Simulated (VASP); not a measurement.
# Co3SiSb2: accuracy against cost in the PAW data sets and plane-wave cutoff

A convergence test on Co3SiSb2: the PAW data sets and plane-wave cutoff. The atoms are off their equilibrium sites, so that forces can be compared too. The series runs use LDA, on a cell relaxed with PBE. The PAW data sets tried: minimal 64: Sb Co Si; recommended 54: Sb Co Si; semicore 64: Sb Co_sv Si; gw 64: Sb_d_GW Co_sv_GW Si_GW. The plane-wave cutoff tried: ENCUT = 160; ENCUT = 200; ENCUT = 240; ENCUT = 270; ENCUT = 310; ENCUT = 350; ENCUT = 430; ENCUT = 540. The cell is invented: it takes the structure of a Materials Project entry for Y2Co3Si (space group 166 there), with some of its atoms replaced by other elements, volume scaled by an estimate. It may not be a known or stable phase. Left out of this account: 1 further run (self-consistent run: it ended just at its time limit, and its output was not read).

Program: VASP 6.6.1. Level of theory: PBE, spin-polarised from a ferromagnetic start; plane waves and PAW (Sb, Co, Si), in the first sound run; inputs show where later runs differ. Results are calculated unless marked as measured.

## Step 1: The structure

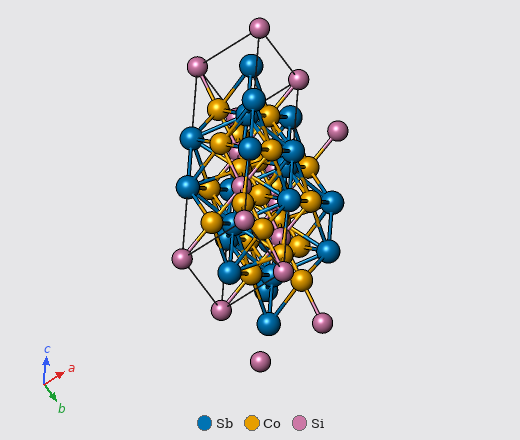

The cell as given, from a free direction (antimony blue, cobalt orange, silicon pink). 1×2×1 cells are drawn. This picture shows the conventional cell, with its axes. Bonds to atoms that aren't drawn are left out. Some periodic images of atoms are drawn too.

Structure file:

```xyz
6
Lattice="2.4519 1.4156 3.5971 -2.4519 1.4156 3.5971 0.0000 -2.8313 3.5971" Properties=species:S:1:pos:R:3 pbc="T T T"
Sb    0.0000    0.0000    6.7637
Sb    0.0000    0.0000    4.0275
Co   -1.2260    0.7078    1.7985
Co    1.2260    0.7078    1.7985
Co    0.0000   -1.4156    1.7985
Si    0.0000    0.0000    0.0000
```

## Step 2: Relaxation of the start cell

Properties are meant for the cell that this level of theory prefers, so cell and atoms are relaxed first (ISIF = 3) until forces and stress are small; EDIFFG sets the threshold. PBE, the usual starting point, adds the gradient of the density.

INCAR

```
SYSTEM = Co3SiSb2
PREC = Accurate
ENCUT = 400
EDIFF = 1E-06
NELM = 100
ISMEAR = -1
SIGMA = 0.05
LREAL = .FALSE.
ALGO = Normal
GGA = PE
ISPIN = 2
MAGMOM = 0 0 2 2 2 0
LMAXMIX = 4
LORBIT = 11
LWAVE = .FALSE.
LCHARG = .FALSE.
KPAR = 2
IBRION = 2
NSW = 60
ISIF = 3
EDIFFG = -0.01
```

POSCAR

```
Co3SiSb2
1.0
    2.4519450000      1.4156310000      3.5970740000
   -2.4519450000      1.4156310000      3.5970740000
    0.0000000000     -2.8312620000      3.5970740000
Sb Co Si
2 3 1
Direct
    0.6267770000      0.6267770000      0.6267770000
    0.3732230000      0.3732230000      0.3732230000
    0.0000000000      0.5000000000      0.0000000000
    0.5000000000      0.0000000000      0.0000000000
    0.0000000000      0.0000000000      0.5000000000
    0.0000000000      0.0000000000      0.0000000000
```

KPOINTS

```
Automatic mesh
0
Gamma
6 6 6
0 0 0
```

The projector-augmented-wave data sets are Sb, Co and Si (PBE family, release 64).

Launch:

```sh
$ mpirun -np 2 vasp_std
```

The program printed:

```text
[banner, memory and clock lines left out]
running    2 mpi-ranks, on    1 nodes
 distrk:  each k-point on    1 cores,    2 groups
 distr:  one band on    1 cores,    1 groups

 POSCAR found type information on POSCAR SbCoSi
 POSCAR found :  3 types and       6 ions
 LDA part: xc-table for (Slater+PW92), standard interpolation
 POSCAR, INCAR and KPOINTS ok, starting setup
 FFT: planning ... GRIDC
 FFT: planning ... GRID_SOFT
 FFT: planning ... GRID
 WAVECAR not read
 entering main loop
       N       E                     dE             d eps       ncg     rms          rms(c)
DAV:   1     0.245412938715E+03    0.24541E+03   -0.14198E+04  3456   0.131E+03
DAV:   2    -0.184941205052E+02   -0.26391E+03   -0.25600E+03  3459   0.324E+02
DAV:   3    -0.340218849504E+02   -0.15528E+02   -0.14859E+02  4141   0.940E+01
DAV:   4    -0.346109919771E+02   -0.58911E+00   -0.58174E+00  4246   0.171E+01
DAV:   5    -0.346300144342E+02   -0.19022E-01   -0.19003E-01  4411   0.304E+00    0.216E+01
DAV:   6    -0.385380406699E+02   -0.39080E+01   -0.53820E+01  4597   0.980E+01    0.213E+01
DAV:   7    -0.326784029105E+02    0.58596E+01   -0.29185E+01  4400   0.735E+01    0.815E+00
DAV:   8    -0.328100436911E+02   -0.13164E+00   -0.22630E+00  4238   0.950E+00    0.300E+00
DAV:   9    -0.327677260378E+02    0.42318E-01   -0.26882E-01  4499   0.630E+00    0.135E+00
DAV:  10    -0.327664776950E+02    0.12483E-02   -0.11605E-02  4475   0.896E-01    0.695E-01
DAV:  11    -0.327644383671E+02    0.20393E-02   -0.17696E-03  4585   0.375E-01    0.241E-01
DAV:  12    -0.327642169072E+02    0.22146E-03   -0.53876E-04  5091   0.268E-01    0.854E-02
DAV:  13    -0.327642020759E+02    0.14831E-04   -0.98041E-05  5258   0.999E-02    0.381E-02
DAV:  14    -0.327642026295E+02   -0.55364E-06   -0.10813E-05  4380   0.354E-02    0.138E-02
DAV:  15    -0.327642040752E+02   -0.14457E-05   -0.15423E-06  2042   0.133E-02    0.454E-03
DAV:  16    -0.327642041588E+02   -0.83580E-07   -0.37595E-07  1947   0.571E-03
   1 F= -.32764204E+02 E0= -.32749241E+02  d E =-.327642E+02  mag=     0.0001
 curvature:   0.00 expect dE= 0.000E+00 dE for cont linesearch  0.000E+00
 trial: gam= 0.00000 g(F)=  0.427E-01 g(S)=  0.589E+01 ort = 0.000E+00 (trialstep = 0.100E+01)
 search vector abs. value=  0.593E+01
 bond charge predicted
       N       E                     dE             d eps       ncg     rms          rms(c)
DAV:   1    -0.948164282657E+02   -0.62052E+02   -0.88728E+02  3478   0.388E+02    0.751E+01
DAV:   2    -0.146458289174E+03   -0.51642E+02   -0.13012E+03  5300   0.352E+02    0.768E+01
DAV:   3    -0.367673952728E+02    0.10969E+03   -0.90017E+02  5706   0.189E+02    0.299E+01
DAV:   4    -0.340111611569E+02    0.27562E+01   -0.67801E+01  4523   0.755E+01    0.209E+01
DAV:   5    -0.367750365753E+02   -0.27639E+01   -0.13269E+01  4245   0.426E+01    0.193E+01
DAV:   6    -0.330934702364E+02    0.36816E+01   -0.70292E+00  4754   0.259E+01    0.703E+00
DAV:   7    -0.328033921375E+02    0.29008E+00   -0.11347E+00  5285   0.897E+00    0.437E+00
DAV:   8    -0.327608032722E+02    0.42589E-01   -0.81363E-02  3968   0.183E+00    0.298E+00
DAV:   9    -0.327345746799E+02    0.26229E-01   -0.33097E-01  4526   0.639E+00    0.976E-01
DAV:  10    -0.327260994156E+02    0.84753E-02   -0.28748E-02  4757   0.195E+00    0.292E-01
DAV:  11    -0.327262065964E+02   -0.10718E-03   -0.29555E-03  5240   0.357E-01    0.139E-01
DAV:  12    -0.327260977278E+02    0.10887E-03   -0.23703E-04  4799   0.134E-01    0.808E-02
DAV:  13    -0.327260557977E+02    0.41930E-04   -0.13295E-04  4469   0.584E-02    0.320E-02
DAV:  14    -0.327260577465E+02   -0.19488E-05   -0.18744E-05  3945   0.360E-02    0.238E-02
DAV:  15    -0.327260596093E+02   -0.18628E-05   -0.43149E-06  2964   0.171E-02    0.147E-02
DAV:  16    -0.327260646931E+02   -0.50838E-05   -0.74494E-06  3729   0.251E-02    0.185E-02
DAV:  17    -0.327260529898E+02    0.11703E-04   -0.51933E-05  4785   0.769E-02    0.126E-02
DAV:  18    -0.327260478089E+02    0.51809E-05   -0.81002E-05  5313   0.867E-02    0.585E-03
DAV:  19    -0.327260489709E+02   -0.11619E-05   -0.37238E-06  3499   0.161E-02    0.475E-03
DAV:  20    -0.327260489873E+02   -0.16425E-07   -0.11684E-07  1821   0.339E-03
   2 F= -.32726049E+02 E0= -.32695665E+02  d E =0.381552E-01  mag=     0.0020
[... from here on, the cycles between the ionic steps are left out ...]
   3 F= -.33946998E+02 E0= -.33928612E+02  d E =-.118279E+01  mag=     0.0000
   4 F= -.33948275E+02 E0= -.33930048E+02  d E =-.118407E+01  mag=    -0.0000
   5 F= -.33948210E+02 E0= -.33930088E+02  d E =-.118401E+01  mag=     0.0000
   6 F= -.33979949E+02 E0= -.33961608E+02  d E =-.317392E-01  mag=    -0.0000
   7 F= -.33987806E+02 E0= -.33968923E+02  d E =-.395962E-01  mag=    -0.0000
   8 F= -.33996015E+02 E0= -.33976732E+02  d E =-.820842E-02  mag=     0.0000
   9 F= -.33996183E+02 E0= -.33976836E+02  d E =-.837730E-02  mag=    -0.0000
  10 F= -.33996181E+02 E0= -.33976810E+02  d E =-.837477E-02  mag=    -0.0000
  11 F= -.33996186E+02 E0= -.33976825E+02  d E =-.838027E-02  mag=     0.0000
  12 F= -.33996166E+02 E0= -.33976992E+02  d E =0.205129E-04  mag=    -0.0000
 trial-energy change:    0.000021  1 .order   -0.000018   -0.001618    0.001582
 step:   0.5196(harm=  0.5388)  dis= 0.00187  next Energy=   -33.996576 (dE=-0.390E-03)
 bond charge predicted
       N       E                     dE             d eps       ncg     rms          rms(c)
DAV:   1    -0.340009871359E+02   -0.48211E-02   -0.59800E-02  3644   0.297E+00    0.600E-01
DAV:   2    -0.340128056784E+02   -0.11819E-01   -0.13009E-01  4566   0.455E+00    0.100E+00
DAV:   3    -0.339965987423E+02    0.16207E-01   -0.62705E-02  4392   0.325E+00    0.108E-01
DAV:   4    -0.339965943501E+02    0.43923E-05   -0.21422E-03  3610   0.245E-01    0.628E-02
DAV:   5    -0.339965450634E+02    0.49287E-04   -0.14519E-04  4938   0.141E-01    0.260E-02
DAV:   6    -0.339965416122E+02    0.34512E-05   -0.90980E-06  3632   0.212E-02    0.125E-02
DAV:   7    -0.339965399649E+02    0.16473E-05   -0.52937E-06  3432   0.223E-02    0.123E-03
DAV:   8    -0.339965402298E+02   -0.26491E-06   -0.75998E-07  1897   0.634E-03
  13 F= -.33996540E+02 E0= -.33977271E+02  d E =-.353825E-03  mag=     0.0000
 curvature:  -0.30 expect dE=-0.690E-05 dE for cont linesearch -0.417E-07
 trial: gam= 0.00075 g(F)=  0.450E-06 g(S)=  0.222E-04 ort = 0.153E-04 (trialstep = 0.956E+00)
 search vector abs. value=  0.227E-04
 reached required accuracy - stopping structural energy minimisation
```

Wall time 4.9 min (2 MPI ranks of Intel Xeon 6975P-C (Granite Rapids), shared host); peak memory 0.47 GiB.

The logs omit lines about the potential files and the build; timing stands in the text.

OUTCAR, selected parts (step 2):

```text
ion  position               nearest neighbor table
   1  0.627  0.627  0.627-   5 2.64   4 2.64   3 2.64   2 2.74   3 2.81   4 2.81   4 2.81   3 2.81
                             5 2.81   5 2.81   6 2.86   6 2.86   6 2.86   2 2.96   2 2.96   2 2.96
   2  0.373  0.373  0.373-   5 2.64   4 2.64   3 2.64   1 2.74   3 2.81   4 2.81   3 2.81   4 2.81
                             5 2.81   5 2.81   6 2.86   6 2.86   6 2.86   1 2.96   1 2.96   1 2.96
   3  0.000  0.500  0.000-   6 2.29   6 2.29   5 2.45   5 2.45   4 2.45   4 2.45   1 2.64   2 2.64
                             2 2.81   1 2.81   2 2.81   1 2.81
   4  0.500  0.000  0.000-   6 2.29   6 2.29   5 2.45   5 2.45   3 2.45   3 2.45   1 2.64   2 2.64
                             2 2.81   1 2.81   1 2.81   2 2.81
   5  0.000  0.000  0.500-   6 2.29   6 2.29   4 2.45   3 2.45   3 2.45   4 2.45   1 2.64   2 2.64
                             2 2.81   1 2.81   2 2.81   1 2.81
   6  0.000  0.000  0.000-   5 2.29   5 2.29   3 2.29   4 2.29   3 2.29   4 2.29   2 2.86   1 2.86
                             2 2.86   1 2.86   2 2.86   1 2.86

  LATTYP: Found a trigonal (rhomboedric) cell.
 ALAT       =     4.5776617145
 COS(alpha) =     0.4261953636

 Subroutine GETGRP returns: Found 12 space group operations
 (whereof 12 operations were pure point group operations)

The static configuration has the point symmetry D_3d.

 Found     32 irreducible k-points:

   k-points           NKPTS =     32   k-points in BZ     NKDIM =     32   number of bands    NBANDS=     27

   dimension x,y,z NGX =    30 NGY =   30 NGZ =   30
   dimension x,y,z NGXF=    60 NGYF=   60 NGZF=   60

   ENCUT  =  400.0 eV  29.40 Ry    5.42 a.u.   7.47  7.47  7.47*2*pi/ulx,y,z

   NELECT =      41.0000    total number of electrons

 k-points in reciprocal lattice and weights: Automatic mesh
   0.00000000  0.00000000  0.00000000       0.005
   0.16666667  0.00000000 -0.00000000       0.028
   0.33333333  0.00000000  0.00000000       0.028
   0.50000000  0.00000000  0.00000000       0.014
   0.16666667  0.16666667  0.00000000       0.028
   0.33333333  0.16666667  0.00000000       0.056
   0.50000000  0.16666667  0.00000000       0.056
  -0.33333333  0.16666667 -0.00000000       0.056
  -0.16666667  0.16666667  0.00000000       0.028
[...]
-0.33333333  0.50000000  0.33333333       0.028
   0.50000000  0.50000000  0.50000000       0.005

 average (electrostatic) potential at core
       1 -82.1801       2 -82.1801       3 -77.0023       4 -77.0023       5 -77.0023
       6 -78.5398

 E-fermi :  11.1478

 spin component 1
 k-point     1 :       0.0000    0.0000    0.0000
  band No.  band energies     occupation
    ...
     17      10.5090      1.00000
     18      10.6202      0.99997
     19      10.6760      0.99992
     20      10.6760      0.99992
     21      11.0810      0.79159
     22      11.5187      0.00060
     23      12.0712      0.00000
     24      12.0712      0.00000
     25      12.6545      0.00000
     26      12.6545      0.00000
    ...

 k-point     2 :       0.1667    0.0000   -0.0000
  band No.  band energies     occupation
    ...
     17      10.5676      0.99999
     18      10.5932      0.99998
     19      10.6755      0.99992
     20      10.7663      0.99951
     21      11.1063      0.69633
     22      11.1958      0.27659
     23      11.8177      0.00000
     24      11.8702      0.00000
     25      12.5539      0.00000
     26      12.9364      0.00000
    ...

 k-point     3 :       0.3333    0.0000    0.0000
  band No.  band energies     occupation
    ...
     17      10.5424      0.99999
     18      10.6971      0.99988
     19      10.7104      0.99984
     20      10.8104      0.99883
     21      10.9341      0.98625
     22      11.3227      0.02933
     23      11.7376      0.00001
     24      11.9896      0.00000
     25      13.1312      0.00000
     26      13.7104      0.00000
    ...

 k-point     4 :       0.5000    0.0000    0.0000
  band No.  band energies     occupation
    ...
     17      10.5383      0.99999
     18      10.6338      0.99997
     19      10.7664      0.99951
     20      10.7765      0.99940
     21      10.9379      0.98518
     22      11.5537      0.00030
     23      11.9425      0.00000
     24      12.2531      0.00000
     25      12.9520      0.00000
     26      13.3236      0.00000
    ...

 k-point     5 :       0.1667    0.1667    0.0000
  band No.  band energies     occupation
    ...
     17      10.4342      1.00000
     18      10.5578      0.99999
     19      10.6484      0.99995
     20      10.7508      0.99964
     21      10.9387      0.98494
     22      11.3115      0.03643
     23      11.7559      0.00001
     24      11.9026      0.00000
     25      13.1793      0.00000
     26      13.6525      0.00000
    ...

 k-point     6 :       0.3333    0.1667    0.0000
  band No.  band energies     occupation
    ...
     17      10.3760      1.00000
     18      10.5664      0.99999
     19      10.6457      0.99996
     20      10.8227      0.99850
     21      10.9615      0.97645
     22      11.3923      0.00747
     23      12.0068      0.00000
     24      12.1464      0.00000
     25      13.5236      0.00000
     26      13.7365      0.00000
    ...

  Total       -0.0199564     -0.0199564      0.0443545      0.0000000      0.0000000      0.0000000
  in kB       -0.3613386     -0.3613385      0.8030992      0.0000000      0.0000000      0.0000000
  external PRESSURE =       0.0268074 kB  Pullay stress =       0.0000000 kB

  energy-cutoff  :      400.00
  volume of cell :       88.49
      direct lattice vectors                 reciprocal lattice vectors
     2.619970081  1.512640303  3.721310457     0.190841874  0.110182617  0.089574180
    -2.619970081  1.512640303  3.721310457    -0.190841874  0.110182617  0.089574180
    -0.000000000 -3.025280607  3.721310457     0.000000000 -0.220365233  0.089574180

 POSITION                                       TOTAL-FORCE (eV/Angst)
 -----------------------------------------------------------------------------------
     -0.00000      0.00000      7.06708         0.000000      0.000000     -0.002159
     -0.00000      0.00000      4.09685        -0.000000     -0.000000      0.002159
     -1.30999      0.75632      1.86066        -0.000000      0.000000      0.000000
      1.30999      0.75632      1.86066         0.000000      0.000000      0.000000
     -0.00000     -1.51264      1.86066        -0.000000      0.000000      0.000000
     -0.00000      0.00000      0.00000         0.000000      0.000000      0.000000
 -----------------------------------------------------------------------------------
    total drift:                               -0.000000     -0.000000      0.000000

  FREE ENERGIE OF THE ION-ELECTRON SYSTEM (eV)
  ---------------------------------------------------
  free  energy   TOTEN  =       -33.9965402298 eV

  energy  without entropy=      -33.9580023177  energy(sigma->0) =      -33.97727127

 reached required accuracy - stopping structural energy minimisation

 total charge
# of ion       s       p       d       tot
------------------------------------------
    1        1.207   1.092   0.095   2.394
    2        1.207   1.092   0.095   2.394
    3        0.399   0.413   7.462   8.274
    4        0.399   0.413   7.462   8.274
    5        0.399   0.413   7.462   8.274
    6        0.762   0.847   0.000   1.609
--------------------------------------------------
tot          4.373   4.272  22.576  31.220

 magnetization (x)
# of ion       s       p       d       tot
------------------------------------------
    1       -0.000  -0.000  -0.000  -0.000
    2       -0.000  -0.000  -0.000  -0.000
    3        0.000   0.000   0.000   0.000
    4        0.000   0.000   0.000   0.000
    5        0.000   0.000   0.000   0.000
    6       -0.000  -0.000   0.000  -0.000
--------------------------------------------------
tot          0.000  -0.000   0.000   0.000

[... 3 further parts left out ...]
```

CONTCAR:

```
Co3SiSb2
   1.00000000000000
     2.6199700806709392    1.5126403033506082    3.7213104569775113
    -2.6199700806709392    1.5126403033506082    3.7213104569775113
    -0.0000000000000000   -3.0252806067012163    3.7213104569775113
  Sb              Co              Si
     2     3     1
Direct
     0.6330277382431754    0.6330277382431754    0.6330277382431754
     0.3669722617568247    0.3669722617568247    0.3669722617568247
     0.0000000000000000    0.5000000000000000    0.0000000000000000
     0.5000000000000000    0.0000000000000000    0.0000000000000000
     0.0000000000000000    0.0000000000000000    0.5000000000000000
     0.0000000000000000    0.0000000000000000    0.0000000000000000
```

The moments of the start collapse, so the state is non-magnetic; other starts or orders were not tried. The k-mesh is coarse for a metal. LASPH is off, so gradient terms of the non-spherical density inside the spheres are left out; for open d or f shells this can shift gaps and moments. After so large a change of volume the plane waves of the start cell no longer fit, so the final stress carries a basis-set error. The run keeps the 12 symmetry operations of its start, so it cannot find a distortion of lower symmetry.

(Continued in part 2 of 5.)

[Lines on the potential files, build, host, timing and source positions are cut from VASP's logs without a mark.]

[Logs are printed without paths, hosts, clocks, repeated set-up lines and the standing remarks that a program may print on its own settings, such as how far it seeks lower states.]

[Hosts, paths, dates, database ids (printed as entryN), source tags and the programs' standing remarks are cut or masked in the printed files.]

[A measured line is paired with the nearest computed mode of its activity, which favours agreement.]

[In band tables of VASP the shares of atoms and orbitals are scaled to a sum of 1 inside the atoms' spheres.]
